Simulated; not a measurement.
## C₂H₃Si (charge +1): geometry relaxation

The run: geometry relaxation of C₂H₃Si, charge +1. Method and program: RKS PBE-D4/def2-SVP.

Figures and captions count atoms from 1; the log counts them from 0 in places.

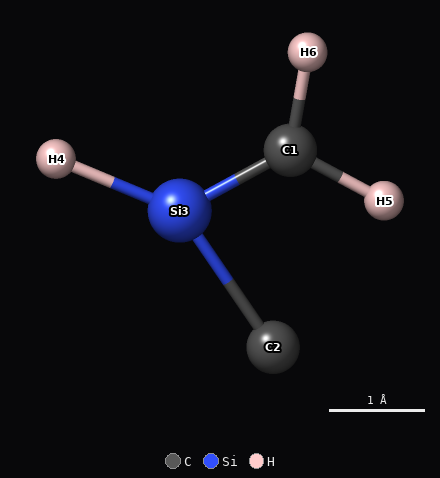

The input geometry (ball-and-stick view, seen at a tilt; atoms are numbered from 1 in the order of the input).

## Key numbers

```json
{"quantity": "outcome", "value": "converged"}
{"quantity": "total energy", "value": "−9979.5312 eV"}
{"quantity": "mean-field energy", "value": "−9979.4450 eV"}
{"quantity": "dispersion energy", "value": "−0.0862 eV"}
{"quantity": "SCF solution under orbital rotations", "value": "stable"}
{"quantity": "largest force (length of the vector) at the end", "value": "0.007 eV/Å"}
{"quantity": "hardware", "value": "2 threads of Intel Xeon @ 2.50GHz, 11 GiB of memory available, shared host"}
{"quantity": "wall time", "value": "27 s (CPU time 48 s)"}
{"quantity": "peak memory", "value": "0.13 GiB"}
```

## Input file
```yaml
crystal:
  periodic: [false, false, false]
  atoms:
    - {symbol: C, position_ang: [-0.102473, 0.542107, -0.159892]}
    - {symbol: C, position_ang: [1.507525, -0.880278, 0.134681]}
    - {symbol: Si, position_ang: [-0.273284, -0.722381, 0.251209]}
    - {symbol: H, position_ang: [-1.503723, -1.358149, 0.564605]}
    - {symbol: H, position_ang: [0.926734, 0.949537, -0.383173]}
    - {symbol: H, position_ang: [-0.849062, 1.317113, -0.332482]}
basis:
  gaussian: {orbitals: def2-SVP}
total_charge: 1
hamiltonian: {xc: pbe, dispersion: d4}
relax: {f_tol: 0.03, max_steps: 250}
```

Run as:
```bash
dft run in.yaml --threads 2 --pin off --events-out ev --progress --plain --max-ram 4352MiB
```

## Output
```
Functional definition: PBE
  name "PBE"
  cite "Perdew, Burke & Ernzerhof, Phys. Rev. Lett. 77, 3865 (1996) doi:10.1103/PhysRevLett.77.3865"
  parent pbe
  parameter kappa = 0.804
  parameter beta = 0.06672455060314922
  exchange = pbe_x(kappa = kappa, mu = beta*pi^2/3)
  correlation = pbe_c(beta = beta)
686 factors; their error is unknown
mean field evaluation 1: about -9944.6238 eV, gradient 9.5e1 eV
mean field evaluation 2: about -9791.8634 eV, gradient 1.8e2 eV
mean field evaluation 4: about -9949.2484 eV, gradient 8.1e1 eV
mean field evaluation 8: about -9968.5431 eV, gradient 1.2e0 eV
mean field evaluation 16: about -9968.4972 eV, gradient 1.6e-3 eV
mean field -9968.49724129 eV, -366.3355167273 hartree, gradient 6.5e-6 eV, S^2 0.000000; 0 other end points of the search recorded, 0 dependent functions left out
the calculation of the forces begins
reference -9968.49726797 eV, -366.3355177076 hartree; 14, 14 occupied and 47, 47 virtual orbitals, 686 factors
relax step   1: F+E_penalty+E_count = -9968.59133567 eV  Δ(F+E_penalty+E_count) = +0.000e0 eV  max|allowed force component| = 3.126e1 eV/Å  Δτ_max = 0.0000 Å  (29 SCF iters, accepted)
these checks for a lower state are left out or cut short: starts, cluster_reference, orbital_swaps, neighbouring_geometries, increment
686 factors; their error is unknown
mean field -9972.66421562 eV, -366.4886502096 hartree, gradient 1.7e-5 eV, S^2 0.000000; 0 other end points of the search recorded, 0 dependent functions left out
[... from here on the field's lines of each further geometry are left out, up to the last ...]
relax step   2: F+E_penalty+E_count = -9972.75755944 eV  Δ(F+E_penalty+E_count) = -4.166e0 eV  max|allowed force component| = 1.149e1 eV/Å  Δτ_max = 0.1761 Å  (36 SCF iters, accepted)
relax step   3: F+E_penalty+E_count = -9974.15206705 eV  Δ(F+E_penalty+E_count) = -1.395e0 eV  max|allowed force component| = 3.337e0 eV/Å  Δτ_max = 0.1776 Å  (36 SCF iters, accepted)
relax step   4: F+E_penalty+E_count = -9974.52060308 eV  Δ(F+E_penalty+E_count) = -3.685e-1 eV  max|allowed force component| = 9.617e-1 eV/Å  Δτ_max = 0.1947 Å  (36 SCF iters, accepted)
relax step   5: F+E_penalty+E_count = -9974.61829375 eV  Δ(F+E_penalty+E_count) = -9.769e-2 eV  max|allowed force component| = 9.273e-1 eV/Å  Δτ_max = 0.1790 Å  (36 SCF iters, accepted)
relax step   6: F+E_penalty+E_count = -9974.69865060 eV  Δ(F+E_penalty+E_count) = -8.036e-2 eV  max|allowed force component| = 1.651e0 eV/Å  Δτ_max = 0.1550 Å  (36 SCF iters, accepted)
relax step   7: F+E_penalty+E_count = -9974.81606608 eV  Δ(F+E_penalty+E_count) = -1.174e-1 eV  max|allowed force component| = 1.873e0 eV/Å  Δτ_max = 0.0906 Å  (35 SCF iters, accepted)
relax step   8: F+E_penalty+E_count = -9975.29274357 eV  Δ(F+E_penalty+E_count) = -4.767e-1 eV  max|allowed force component| = 4.072e0 eV/Å  Δτ_max = 0.1950 Å  (35 SCF iters, accepted)
relax step   9: F+E_penalty+E_count = -9976.09474635 eV  Δ(F+E_penalty+E_count) = -8.020e-1 eV  max|allowed force component| = 2.241e0 eV/Å  Δτ_max = 0.1947 Å  (36 SCF iters, accepted)
relax step  10: F+E_penalty+E_count = -9976.62221368 eV  Δ(F+E_penalty+E_count) = -5.275e-1 eV  max|allowed force component| = 3.499e0 eV/Å  Δτ_max = 0.2000 Å  (36 SCF iters, accepted)
relax step  11: F+E_penalty+E_count = -9977.37775727 eV  Δ(F+E_penalty+E_count) = -7.555e-1 eV  max|allowed force component| = 3.910e0 eV/Å  Δτ_max = 0.1960 Å  (35 SCF iters, accepted)
relax step  12: F+E_penalty+E_count = -9978.23815605 eV  Δ(F+E_penalty+E_count) = -8.604e-1 eV  max|allowed force component| = 2.379e0 eV/Å  Δτ_max = 0.1951 Å  (35 SCF iters, accepted)
relax step  13: F+E_penalty+E_count = -9979.03540885 eV  Δ(F+E_penalty+E_count) = -7.973e-1 eV  max|allowed force component| = 1.713e0 eV/Å  Δτ_max = 0.1950 Å  (28 SCF iters, accepted)
relax step  14: F+E_penalty+E_count = -9979.20623468 eV  Δ(F+E_penalty+E_count) = -1.708e-1 eV  max|allowed force component| = 3.148e0 eV/Å  Δτ_max = 0.1950 Å  (35 SCF iters, accepted)
relax step  15: F+E_penalty+E_count = -9979.23041016 eV  Δ(F+E_penalty+E_count) = -2.418e-2 eV  max|allowed force component| = 3.381e0 eV/Å  Δτ_max = 0.2000 Å  (34 SCF iters, accepted)
relax step  16: F+E_penalty+E_count = -9979.42052152 eV  Δ(F+E_penalty+E_count) = -1.901e-1 eV  max|allowed force component| = 1.092e0 eV/Å  Δτ_max = 0.1948 Å  (28 SCF iters, accepted)
relax step  17: F+E_penalty+E_count = -9979.52739413 eV  Δ(F+E_penalty+E_count) = -1.069e-1 eV  max|allowed force component| = 3.645e-1 eV/Å  Δτ_max = 0.1006 Å  (28 SCF iters, accepted)
relax step  18: F+E_penalty+E_count = -9979.52933361 eV  Δ(F+E_penalty+E_count) = -1.939e-3 eV  max|allowed force component| = 1.110e-1 eV/Å  Δτ_max = 0.0293 Å  (29 SCF iters, accepted)
relax step  19: F+E_penalty+E_count = -9979.53093538 eV  Δ(F+E_penalty+E_count) = -1.602e-3 eV  max|allowed force component| = 3.582e-2 eV/Å  Δτ_max = 0.0135 Å  (29 SCF iters, accepted)
relax step  20: F+E_penalty+E_count = -9979.53110752 eV  Δ(F+E_penalty+E_count) = -1.721e-4 eV  max|allowed force component| = 3.936e-2 eV/Å  Δτ_max = 0.0065 Å  (29 SCF iters, accepted)
the calculation of the forces begins
reference -9979.44499770 eV, -366.7378393548 hartree; 14, 14 occupied and 47, 47 virtual orbitals, 686 factors
relax step  21: F+E_penalty+E_count = -9979.53116056 eV  Δ(F+E_penalty+E_count) = -5.305e-5 eV  max|allowed force component| = 5.942e-3 eV/Å  Δτ_max = 0.0017 Å  (22 SCF iters, accepted)
```

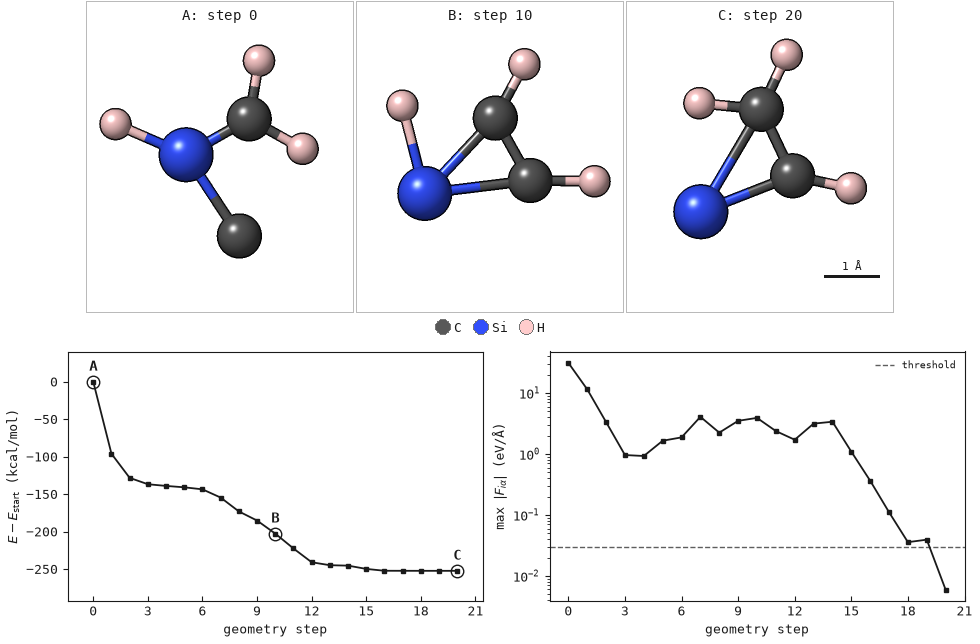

Frames of the relaxation (ball-and-stick view, seen on its broad side) above the curves, on which the letters mark them (the first geometry is step 0 here and step 1 in the log).

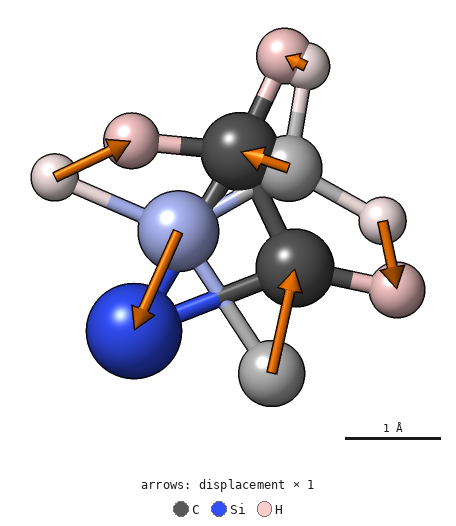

Start (faint) and end (solid) with the displacements as orange arrows, at true length (ball-and-stick view, seen on its broad side). The two geometries are laid on each other by the best rigid fit. The energy falls by 252.3 kcal/mol in 20 geometry steps. Largest force component: 31 eV/Å at the start, 0.0059 eV/Å at the end. The atom that moves furthest after the best rigid fit is Si3 (1.15 Å). Largest moves by element: Si 1.15 Å, C 1.14 Å, H 0.90 Å. Among the contacts that change: C1–H4 2.470 → 1.147 Å, C1–H5 1.129 → 2.204 Å, C2–H5 1.988 → 1.099 Å, C1–Si3 1.341 → 2.196 Å. New bonds form: C1–C2 (2.17 → 1.36 Å), C1–H4 (2.47 → 1.15 Å), C2–H5 (1.99 → 1.10 Å). Bonds break: C1–H5 (1.13 → 2.20 Å), Si3–H4 (1.42 → 2.00 Å). Among the angles that change: C1–Si3–C2 86.4° → 38.0°, Si3–C1–H6 129.2° → 174.4°. (Atoms are counted from 1 in the order of the input.)

```
686 factors; their error is unknown
mean field -9979.44497002 eV, -366.7378383373 hartree, gradient 8.1e-6 eV, S^2 0.000000; 1 other end points of the search recorded, 0 dependent functions left out
the calculation of the forces begins
reference -9979.44499770 eV, -366.7378393548 hartree; 14, 14 occupied and 47, 47 virtual orbitals, 686 factors
Total energy: -9979.53118825 eV, -366.7410067990 hartree
Atom 0 at    -0.552622     0.260637    -0.029983 Å, force    -0.002307     0.005942    -0.001563 eV/Å
Atom 1 at     0.771127    -0.032810    -0.062568 Å, force    -0.002567    -0.002866     0.000996 eV/Å
Atom 2 at     0.290707    -1.695250     0.506113 Å, force    -0.000614    -0.002352     0.000928 eV/Å
Atom 3 at    -1.322798    -0.527010     0.290831 Å, force    -0.001925    -0.000527     0.000186 eV/Å
Atom 4 at     1.595001     0.635275    -0.350768 Å, force     0.005212     0.004783    -0.001995 eV/Å
Atom 5 at    -1.075698     1.207106    -0.278677 Å, force     0.002200    -0.004979     0.001447 eV/Å
Dipole moment:    -0.054903    -0.010301     0.008399 e Å
```

## Trajectory as extended XYZ (Å, eV, eV/Å), 21 frames, from step=1 to step=21
```
6
Properties=species:S:1:pos:R:3:forces:R:3 step=1 energy=-9968.59134
C    -0.1025    0.5421   -0.1599    6.3247  30.1009  -9.9967
C     1.5075   -0.8803    0.1347    0.8114   0.8903  -0.3539
Si   -0.2733   -0.7224    0.2512   -5.9297 -31.2567  10.3210
H    -1.5037   -1.3581    0.5646   -1.0311  -1.1499   0.4555
H     0.9267    0.9495   -0.3832   -0.0380   0.4811  -0.1468
H    -0.8491    1.3171   -0.3325   -0.1373   0.9344  -0.2792
6
Properties=species:S:1:pos:R:3:forces:R:3 step=2 energy=-9972.75756
C    -0.0779    0.6100   -0.1834    3.1744  10.4618  -3.5654
C     1.4924   -0.8623    0.1305    0.0530   0.9927  -0.3152
Si   -0.3130   -0.8188    0.2851   -2.9843 -11.4944   3.8704
H    -1.5605   -1.5157    0.6191   -0.2261  -0.3650   0.1351
H     0.9589    1.0031   -0.4029    0.0242   0.0739  -0.0253
H    -0.7941    1.4316   -0.3734   -0.0411   0.3311  -0.0997
6
Properties=species:S:1:pos:R:3:forces:R:3 step=3 energy=-9974.15207
C    -0.0380    0.6420   -0.1971    1.1115   2.5155  -0.8897
C     1.4357   -0.7221    0.0919   -0.9799   0.9008  -0.1902
Si   -0.3863   -0.9105    0.3206   -0.5540  -3.3374   1.0947
H    -1.6196   -1.6739    0.6741    0.0475   0.0938  -0.0337
H     1.0177    0.9930   -0.4052    0.2063  -0.0868   0.0079
H    -0.7037    1.5195   -0.4093    0.1687  -0.0858   0.0111
6
Properties=species:S:1:pos:R:3:forces:R:3 step=4 energy=-9974.52060
C     0.0059    0.6365   -0.1995   -0.2500  -0.2371   0.0974
C     1.3443   -0.5558    0.0484   -0.9617   0.3194  -0.0102
Si   -0.4305   -0.9875    0.3487    0.8780  -0.1598  -0.0319
H    -1.6595   -1.7511    0.7019   -0.1066   0.1778  -0.0456
H     1.0744    0.9714   -0.4037    0.2178  -0.0100  -0.0172
H    -0.6289    1.5344   -0.4210    0.2225  -0.0903   0.0075
6
Properties=species:S:1:pos:R:3:forces:R:3 step=5 energy=-9974.61829
C    -0.0542    0.5697   -0.1733    0.5888  -0.4498   0.0878
C     1.3216   -0.4502    0.0176    0.0549   0.9273  -0.2950
Si   -0.3117   -1.1181    0.3782   -0.8714   0.1676   0.0290
H    -1.7010   -1.6176    0.6643    0.1946   0.0086  -0.0214
H     1.0471    0.9412   -0.3915   -0.0423  -0.3209   0.1033
H    -0.5961    1.5230   -0.4204    0.0754  -0.3327   0.0962
6
Properties=species:S:1:pos:R:3:forces:R:3 step=6 energy=-9974.69865
C    -0.0423    0.5362   -0.1636   -0.8735  -1.6507   0.5968
C     1.2612   -0.3124   -0.0198    0.0027   0.0444  -0.0141
Si   -0.2937   -1.1660    0.3915   -0.2400   0.1975  -0.0388
H    -1.7269   -1.5869    0.6570    0.3321   0.2000  -0.0938
H     1.0444    0.9067   -0.3807    1.1695   0.4402  -0.2468
H    -0.5370    1.4703   -0.4095   -0.3908   0.7686  -0.2034
6
Properties=species:S:1:pos:R:3:forces:R:3 step=7 energy=-9974.81607
C    -0.0630    0.4755   -0.1424   -1.8731   0.2809   0.0857
C     1.2297   -0.2306   -0.0425   -0.6804  -0.8216   0.3207
Si   -0.2630   -1.2286    0.4086    0.5805   0.1260  -0.0938
H    -1.7335   -1.5088    0.6329    0.2930   0.1434  -0.0716
H     1.1030    0.8877   -0.3805    1.2729   0.7760  -0.3615
H    -0.5674    1.4528   -0.4011    0.4071  -0.5046   0.1205
6
Properties=species:S:1:pos:R:3:forces:R:3 step=8 energy=-9975.29274
C    -0.1686    0.3727   -0.1001   -0.3281  -0.4853   0.1823
C     1.1440   -0.0739   -0.0834   -4.0717  -3.3237   1.4220
Si   -0.2047   -1.3468    0.4406    1.4107   0.1265  -0.1733
H    -1.7424   -1.3228    0.5751    0.6478  -0.0883  -0.0309
H     1.2851    0.9055   -0.4037    3.1695   2.6882  -1.1391
H    -0.6078    1.3131   -0.3535   -0.8282   1.0826  -0.2610
6
Properties=species:S:1:pos:R:3:forces:R:3 step=9 energy=-9976.09475
C    -0.2155    0.3174   -0.0782   -2.0013   2.0545  -0.4556
C     1.0438   -0.0597   -0.0784   -0.8869   1.1832  -0.2902
Si   -0.1921   -1.4201    0.4625    1.0606  -0.7104   0.1205
H    -1.7359   -1.2685    0.5574    0.7152  -0.0578  -0.0462
H     1.4592    0.9828   -0.4445    1.7148  -2.2409   0.5428
H    -0.6537    1.2960   -0.3438   -0.6025  -0.2285   0.1286
6
Properties=species:S:1:pos:R:3:forces:R:3 step=10 energy=-9976.62221
C    -0.3138    0.2432   -0.0459    0.0233   3.4992  -1.0988
C     0.9887    0.0060   -0.0939   -2.0984   0.5715   0.0136
Si   -0.1192   -1.5175    0.4864    1.1181  -1.2366   0.2794
H    -1.6883   -1.0844    0.4953    1.4219   0.1494  -0.1755
H     1.5823    0.9667   -0.4511    0.4755  -2.3764   0.7031
H    -0.7440    1.2339   -0.3159   -0.9404  -0.6071   0.2783
6
Properties=species:S:1:pos:R:3:forces:R:3 step=11 energy=-9977.37776
C    -0.3789    0.2200   -0.0328   -1.0083   3.9103  -1.1319
C     0.9235    0.0224   -0.0930   -1.0986  -0.0883   0.1268
Si   -0.0450   -1.5781    0.4982    1.4429  -1.2808   0.2642
H    -1.5822   -0.9300    0.4376    1.8146   0.7943  -0.4139
H     1.6408    0.9015   -0.4359   -0.4460  -2.2255   0.7416
H    -0.8525    1.2122   -0.2991   -0.7046  -1.1102   0.4133
6
Properties=species:S:1:pos:R:3:forces:R:3 step=12 energy=-9978.23816
C    -0.4283    0.2153   -0.0270   -1.3011   2.3788  -0.6255
C     0.8897    0.0113   -0.0865   -1.1838  -0.5891   0.2925
Si    0.0112   -1.6161    0.5048    1.7773  -0.8427   0.0968
H    -1.4651   -0.7845    0.3814    1.8675   1.4780  -0.6332
H     1.6345    0.8409   -0.4162   -0.5954  -1.6924   0.5877
H    -0.9363    1.1810   -0.2816   -0.5645  -0.7327   0.2816
6
Properties=species:S:1:pos:R:3:forces:R:3 step=13 energy=-9979.03541
C    -0.4767    0.2068   -0.0201   -1.1358   1.3768  -0.3262
C     0.8512   -0.0034   -0.0785   -0.6521  -0.8453   0.3241
Si    0.0688   -1.6612    0.5136    1.7132  -0.0543  -0.1435
H    -1.3475   -0.6394    0.3253    1.0294   1.1640  -0.4581
H     1.6160    0.7885   -0.3979   -0.6316  -1.2629   0.4557
H    -1.0060    1.1566   -0.2674   -0.3231  -0.3782   0.1479
6
Properties=species:S:1:pos:R:3:forces:R:3 step=14 energy=-9979.20623
C    -0.5280    0.2091   -0.0162    3.1484   3.0849  -1.2574
C     0.8254   -0.0487   -0.0620   -1.8016  -0.5336   0.3346
Si    0.1667   -1.6861    0.5122    1.0140   0.0467  -0.1097
H    -1.2410   -0.4865    0.2677   -2.8938  -2.4944   1.0500
H     1.5511    0.7102   -0.3672    0.4126  -0.1028  -0.0057
H    -1.0685    1.1499   -0.2596    0.1203  -0.0008  -0.0119
6
Properties=species:S:1:pos:R:3:forces:R:3 step=15 energy=-9979.23041
C    -0.5572    0.2568   -0.0894   -2.2611   0.0402   0.8995
C     0.7254   -0.0806   -0.0949    3.3810   3.2817  -0.8973
Si    0.3548   -1.6576    0.4504   -0.9572  -2.8700   1.0651
H    -1.3223   -0.4859    0.3896    0.2034   0.1225  -0.6735
H     1.5978    0.6065   -0.2646   -0.6182  -0.4613  -0.3470
H    -1.0927    1.2088   -0.3162    0.2520  -0.1132  -0.0469
6
Properties=species:S:1:pos:R:3:forces:R:3 step=16 energy=-9979.42052
C    -0.5400    0.2862    0.0207   -1.0923  -1.0549  -0.3107
C     0.7760   -0.0376   -0.0257    0.7152   0.8511  -0.6331
Si    0.3211   -1.6989    0.5371   -0.2439  -0.0934   0.0154
H    -1.3813   -0.5552    0.2173    1.0699   0.8158   0.2157
H     1.6010    0.6309   -0.4134   -0.5931  -0.5036   0.6168
H    -1.0712    1.2225   -0.2610    0.1442  -0.0149   0.0960
6
Properties=species:S:1:pos:R:3:forces:R:3 step=17 energy=-9979.52739
C    -0.5509    0.2482   -0.0274    0.0559   0.3645  -0.0834
C     0.7757   -0.0290   -0.0576    0.0251  -0.1231  -0.0067
Si    0.2804   -1.6919    0.5002    0.0838  -0.0469   0.0185
H    -1.3271   -0.5211    0.2948   -0.0700  -0.1638   0.0453
H     1.5946    0.6452   -0.3543   -0.0596  -0.0426   0.0344
H    -1.0671    1.1965   -0.2807   -0.0352   0.0119  -0.0081
6
Properties=species:S:1:pos:R:3:forces:R:3 step=18 energy=-9979.52933
C    -0.5542    0.2622   -0.0226   -0.0890  -0.0170  -0.0702
C     0.7674   -0.0349   -0.0600    0.0843  -0.0742   0.0641
Si    0.3045   -1.7085    0.4984   -0.0285   0.1110  -0.0184
H    -1.3293   -0.5146    0.2988   -0.0036  -0.0603   0.0164
H     1.5873    0.6374   -0.3468    0.0316   0.0104  -0.0312
H    -1.0700    1.2062   -0.2929    0.0052   0.0301   0.0392
6
Properties=species:S:1:pos:R:3:forces:R:3 step=19 energy=-9979.53094
C    -0.5539    0.2584   -0.0294   -0.0169   0.0358   0.0066
C     0.7706   -0.0332   -0.0588    0.0149  -0.0164  -0.0196
Si    0.2963   -1.6992    0.5039   -0.0105   0.0142   0.0027
H    -1.3282   -0.5229    0.2928    0.0209  -0.0166  -0.0024
H     1.5917    0.6372   -0.3517   -0.0066  -0.0061   0.0119
H    -1.0708    1.2076   -0.2818   -0.0017  -0.0109   0.0008
6
Properties=species:S:1:pos:R:3:forces:R:3 step=20 energy=-9979.53111
C    -0.5539    0.2606   -0.0298    0.0189   0.0055  -0.0032
C     0.7700   -0.0326   -0.0623    0.0394   0.0089  -0.0073
Si    0.2921   -1.6963    0.5059   -0.0025   0.0101  -0.0022
H    -1.3233   -0.5268    0.2913   -0.0116  -0.0034   0.0012
H     1.5957    0.6354   -0.3508   -0.0353  -0.0199   0.0095
H    -1.0748    1.2077   -0.2794   -0.0088  -0.0013   0.0018
6
Properties=species:S:1:pos:R:3:forces:R:3 step=21 energy=-9979.53116
C    -0.5526    0.2606   -0.0300   -0.0023   0.0059  -0.0016
C     0.7711   -0.0328   -0.0626   -0.0026  -0.0029   0.0010
Si    0.2907   -1.6952    0.5061   -0.0006  -0.0024   0.0009
H    -1.3228   -0.5270    0.2908   -0.0019  -0.0005   0.0002
H     1.5950    0.6353   -0.3508    0.0052   0.0048  -0.0020
H    -1.0757    1.2071   -0.2787    0.0022  -0.0050   0.0014
```

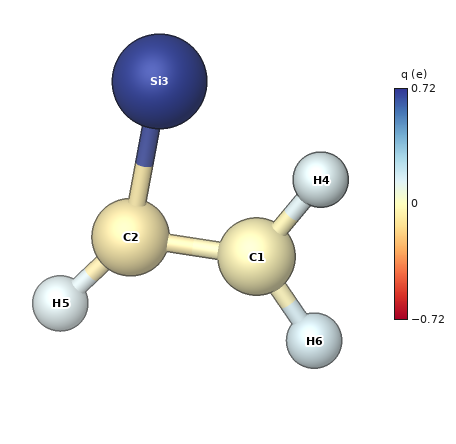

Mulliken charges, as the colour of each atom (ball-and-stick view, seen at a tilt; atoms are numbered from 1 in the order of the input). By element: C −0.09 to −0.05, Si +0.68 and H +0.14 to +0.18 e.
